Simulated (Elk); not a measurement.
# MgS (Niningerite): optical spectra by all-electron TDDFT kernels and BSE, part 2 of 2

Wanted: ε₂ and ε(0) of MgS (Niningerite) at five levels, with cost.

Elk 11.2.3 (patched build); PBE with a scissors shift, linear response and BSE, all-electron APW+lo. Known limits of the many-body steps: not at the basis limit; coarse k mesh; bindings not settled in the k mesh.

So far. Step 8 (Adiabatic LDA kernel): ε(0) = 4.94, tallest peak 18.2 at 6.91 eV. Step 10 (BSE): ε(0) = 5.77, tallest peak 28.6 at 5.96 eV; lowest state 4.869 eV.

**11. BSE, triplet (no exchange term)**

Level of this step: Bethe-Salpeter equation on PBE with a scissors shift, all-electron APW+lo (Elk).

The input, elk.in:

```
tasks
  185
  186
  187

xctype
  20

rgkmax
  8.5

gmaxvr
  18.0

lmaxapw
  10

lmaxo
  8

nxlo
  2

lorbcnd
  .true.

autolinengy
  .true.

tshift
  .false.

ngridk
  4 4 4

vkloff
  0.05 0.15 0.25

nempty
  10

swidth
  0.00551

scissor
  0.05539

gmaxrf
  2.5

wplot
  284 100 0
  0.0 0.5227

optcomp
  1 1
  2 2
  3 3

nvbse
  3

ncbse
  3

hxbse
  .false.

sppath
  './'

avec
  0.0000000000 4.9164059721 4.9164059721
  4.9164059721 0.0000000000 4.9164059721
  4.9164059721 4.9164059721 0.0000000000

atoms
  2
  'Mg.in'
  1
  0.0000000000 0.0000000000 0.0000000000
  'S.in'
  1
  0.5000000000 0.5000000000 0.5000000000
```

The run is started by

```console
$ OMP_NUM_THREADS=4 elk > log
```

Numbers of over 12 decimals in the logs are rounded to 6 here.

Output:

```text
┌─────────────────────────────────┐
│ Elk code version 11.2.3 started │
└─────────────────────────────────┘

Info(readinput): the functional depends on the density's gradient
 muffin-tin radial points multiplied by    2.00000
 (not where nrmtscf is given)

┌────────────────────┐
│ Current task : 185 │
└────────────────────┘

Info(writehmlbse): setting up BSE Hamiltonian matrix
Info(hmldbse): 1 of 64 k-points
Info(hmldbse): 2 of 64 k-points
[... further progress lines ...]

Info(writehmlbse): BSE Hamiltonian matrix written to HMLBSE.OUT

┌────────────────────┐
│ Current task : 186 │
└────────────────────┘
Info(writeevbse): diagonalising the BSE Hamiltonian matrix

Info(writeevbse):
 BSE eigenvectors and eigenvalues written to EVBSE.OUT
 BSE eigenvalues written to EIGVAL_BSE.OUT

┌────────────────────┐
│ Current task : 187 │
└────────────────────┘

Info(dielectric_bse):
 dielectric tensor written to EPSILON_BSE_ij.OUT
 for components
  i = 1, j = 1
  i = 2, j = 2
  i = 3, j = 3

┌──────────────────┐
│ Elk code stopped │
└──────────────────┘
```

It took 25 s on 4 threads of Arm Neoverse V1, shared host; peak memory 0.12 GiB; 98 s of CPU time.

The lowest triplet lies at 4.831 eV; without spin-orbit coupling triplets are dark, so no spectrum is read.

**12. BSE, no direct term**

elk.in: that of step 11 with these lines changed.

```diff
@@ -65,3 +65,3 @@
 
-hxbse
+hdbse
   .false.
```

The run is started by

```console
$ OMP_NUM_THREADS=4 elk > log
```

Output:

```text
┌─────────────────────────────────┐
│ Elk code version 11.2.3 started │
└─────────────────────────────────┘

Info(readinput): the functional depends on the density's gradient
 muffin-tin radial points multiplied by    2.00000
 (not where nrmtscf is given)

┌────────────────────┐
│ Current task : 185 │
└────────────────────┘

Info(writehmlbse): setting up BSE Hamiltonian matrix
Info(hmlxbse): 1 of 64 k-points
Info(hmlxbse): 2 of 64 k-points
[... further progress lines ...]

Info(writehmlbse): BSE Hamiltonian matrix written to HMLBSE.OUT

┌────────────────────┐
│ Current task : 186 │
└────────────────────┘
Info(writeevbse): diagonalising the BSE Hamiltonian matrix

Info(writeevbse):
 BSE eigenvectors and eigenvalues written to EVBSE.OUT
 BSE eigenvalues written to EIGVAL_BSE.OUT

┌────────────────────┐
│ Current task : 187 │
└────────────────────┘

Info(dielectric_bse):
 dielectric tensor written to EPSILON_BSE_ij.OUT
 for components
  i = 1, j = 1
  i = 2, j = 2
  i = 3, j = 3

┌──────────────────┐
│ Elk code stopped │
└──────────────────┘
```

Run time: 10 s. Hardware: 4 threads; peak memory 0.12 GiB; 51 s of CPU time.

ε(0) = 4.76, tallest peak 16.8 at 7.01 eV; lowest state 5.479 eV.

**13. BSE, fewer transitions**

elk.in: that of step 12 with these lines changed.

```diff
@@ -60,9 +60,6 @@
 nvbse
-  3
+  2
 
 ncbse
-  3
-
-hdbse
-  .false.
+  2
```

The run is started by

```console
$ OMP_NUM_THREADS=4 elk > log
```

Output:

```text
┌─────────────────────────────────┐
│ Elk code version 11.2.3 started │
└─────────────────────────────────┘

Info(readinput): the functional depends on the density's gradient
 muffin-tin radial points multiplied by    2.00000
 (not where nrmtscf is given)

┌────────────────────┐
│ Current task : 185 │
└────────────────────┘

Info(writehmlbse): setting up BSE Hamiltonian matrix
Info(hmlxbse): 1 of 64 k-points
Info(hmlxbse): 2 of 64 k-points
[... further progress lines ...]

Info(writehmlbse): BSE Hamiltonian matrix written to HMLBSE.OUT

┌────────────────────┐
│ Current task : 186 │
└────────────────────┘
Info(writeevbse): diagonalising the BSE Hamiltonian matrix

Info(writeevbse):
 BSE eigenvectors and eigenvalues written to EVBSE.OUT
 BSE eigenvalues written to EIGVAL_BSE.OUT

┌────────────────────┐
│ Current task : 187 │
└────────────────────┘

Info(dielectric_bse):
 dielectric tensor written to EPSILON_BSE_ij.OUT
 for components
  i = 1, j = 1
  i = 2, j = 2
  i = 3, j = 3

┌──────────────────┐
│ Elk code stopped │
└──────────────────┘
```

Run time: 25 s. Hardware: 4 threads; peak memory 0.11 GiB; 1.8 min of CPU time.

ε(0) = 5.12, tallest peak 29.4 at 6.01 eV; lowest state 4.876 eV.

**14. BSE, beyond Tamm-Dancoff**

elk.in: that of step 13 with these lines changed.

```diff
@@ -60,6 +60,9 @@
 nvbse
-  2
+  3
 
 ncbse
-  2
+  3
+
+bsefull
+  .true.
```

The run is started by

```console
$ OMP_NUM_THREADS=4 elk > log
```

Output:

```text
┌─────────────────────────────────┐
│ Elk code version 11.2.3 started │
└─────────────────────────────────┘

Info(readinput): the functional depends on the density's gradient
 muffin-tin radial points multiplied by    2.00000
 (not where nrmtscf is given)

┌────────────────────┐
│ Current task : 185 │
└────────────────────┘

Info(writehmlbse): setting up BSE Hamiltonian matrix
Info(hmlxbse): 1 of 64 k-points
Info(hmlxbse): 2 of 64 k-points
[... further progress lines ...]

Info(writehmlbse): BSE Hamiltonian matrix written to HMLBSE.OUT

┌────────────────────┐
│ Current task : 186 │
└────────────────────┘
Info(writeevbse): diagonalising the BSE Hamiltonian matrix

Info(writeevbse):
 BSE eigenvectors and eigenvalues written to EVBSE.OUT
 BSE eigenvalues written to EIGVAL_BSE.OUT

┌────────────────────┐
│ Current task : 187 │
└────────────────────┘

Info(dielectric_bse):
 dielectric tensor written to EPSILON_BSE_ij.OUT
 for components
  i = 1, j = 1
  i = 2, j = 2
  i = 3, j = 3

┌──────────────────┐
│ Elk code stopped │
└──────────────────┘
```

Run time: 57 s. Hardware: 4 threads; peak memory 0.15 GiB; 3.6 min of CPU time.

ε(0) = 5.79, tallest peak 28.8 at 5.96 eV; lowest state 4.869 eV.

**15. BSE, more valence bands than there are**

elk.in: that of step 14 with these lines changed.

```diff
@@ -60,3 +60,3 @@
 nvbse
-  3
+  200
 
@@ -64,5 +64,2 @@
   3
-
-bsefull
-  .true.
```

The run is started by

```console
$ OMP_NUM_THREADS=4 elk > log
```

Output:

```text
┌─────────────────────────────────┐
│ Elk code version 11.2.3 started │
└─────────────────────────────────┘

Info(readinput): the functional depends on the density's gradient
 muffin-tin radial points multiplied by    2.00000
 (not where nrmtscf is given)

┌────────────────────┐
│ Current task : 185 │
└────────────────────┘

Error(genidxbse): not enough valence states, reduce nvbse
```

The job ended after 0.38 s (4 threads; peak memory 0.09 GiB).

The run stopped with an error after 0.38 s.

The program's words: Error(genidxbse): not enough valence states, reduce nvbse

The fault put into this input: more valence bands than there are.

**16. The spectra together**

All on the shifted 4×4×4 mesh, broadened by 0.15 eV. Times are wall times on 4 threads of Arm Neoverse V1, shared host, good to a factor of about two. BSE times leave out the screening step.

```tsv
level	ε(0)	tallest peak (eV)	height	lowest state (eV)	binding (eV)	time
independent particles	5.45	6.96	21.3	-	-	1.4 s
RPA with local fields	4.81	6.91	17.6	-	-	3.4 s
bootstrap kernel	5.42	6.71	28.4	-	-	3.3 s
adiabatic LDA kernel	4.94	6.91	18.2	-	-	4.5 s
BSE	5.77	5.96	28.6	4.869	0.592	34 s
BSE, triplet (no exchange term)	-	-	-	4.831	0.631	25 s
BSE, no direct term	4.76	7.01	16.8	5.479	-0.017	10 s
BSE, fewer transitions	5.12	6.01	29.4	4.876	0.586	25 s
BSE, beyond Tamm-Dancoff	5.79	5.96	28.8	4.869	0.592	57 s
```

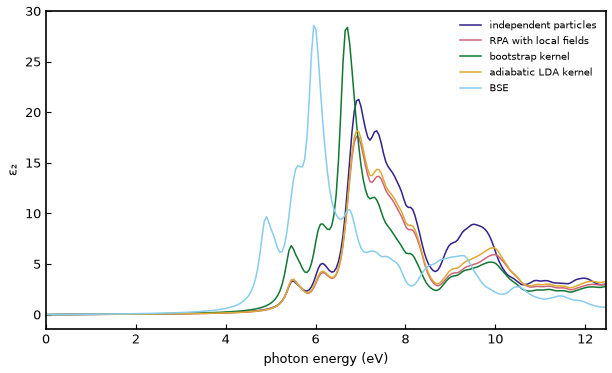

ε₂ at each level.

**17. What came out**

| Item | Value |
| --- | --- |
| PBE gap | 2.78 eV |
| TB09 gap | 4.03 eV (loop not fully converged; the shift rests on it) |
| lowest exciton, BSE | 4.87 eV (not settled in the k mesh) |
| kernel nearest to BSE | bootstrap kernel |

In words: Judged by the weight under ε₂ up to 1 eV above the direct gap, bootstrap kernel comes nearest to BSE (38 % of it); the others hold 20 % (independent particles), 18 % (adiabatic LDA kernel) and 18 % (RPA with local fields). BSE puts the lowest exciton at 4.87 eV, 0.59 eV under the least direct gap on this mesh; one mesh cell's Coulomb term is 0.65 eV, so the binding is not shown settled. Local fields lower ε(0) from 5.45 to 4.81. BSE gives 5.77 from its narrow window of bands, against 4.76 without the direct term. No kernel puts its tallest peak under the direct gap; smaller peaks under it are not judged by this test. The variant «triplet (no exchange term)» moves the lowest state by −0.039 eV. The variant «no direct term» moves the lowest state by +0.609 eV. The variant «fewer transitions» moves the lowest state by +0.006 eV. The variant «beyond Tamm-Dancoff» moves the lowest state by under 1 meV. The mesh is coarse, so peak shapes are jagged and only trends between levels carry over. The shifted mesh breaks the symmetry, so axes that should agree can differ.

[Paths, hosts, dates, memory and timing lines, banners, echoed tables and standing remarks are left out of the program output.]

[Logs are printed without paths, hosts, clocks, repeated set-up lines and the standing remarks that a program may print on its own settings, such as how far it seeks lower states.]

[Runs of the session that timed out or met a known fault of the program may be left out.]

[Hosts, paths, dates, database ids (printed as entryN), source tags and the programs' standing remarks are cut or masked in the printed files.]
